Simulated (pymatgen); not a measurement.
# Powder pattern of CuO

CuO is monoclinic, space group Cc (No. 9). The X-ray powder pattern was calculated from the crystal structure from 0° to 25° for X-rays of 0.7749 Å (kinematic theory, neutral, spherical atoms, the atoms at rest). Lines under 0.5 % of the strongest are left out.

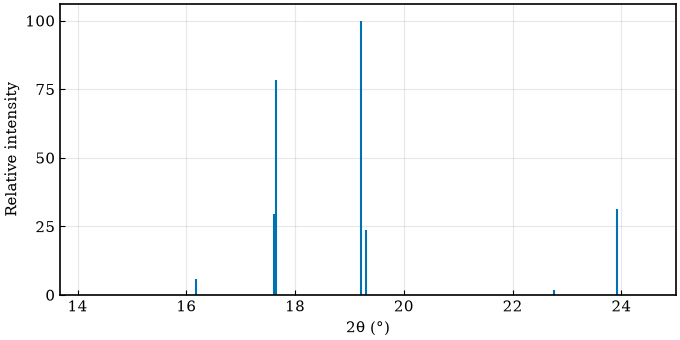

## Questions

1. Where would the line at 23.92° stand with Cu Kα radiation (1.54184 Å)?
2. Which spacing of lattice planes gives the strongest line?

## Answers

1. The spacing stays at 1.870 Å, so sin θ = 1.54184 / (2 × 1.870) = 0.4123 and 2θ = 48.7°.
2. d = λ / (2 sin θ) = 0.7749 / (2 × sin 9.600°) = 2.323 Å; the planes are (111).

The run (pymatgen, X-ray powder pattern, CuO) took 2.5 s on 1 thread of Intel Xeon 6975P-C (Granite Rapids), shared host.
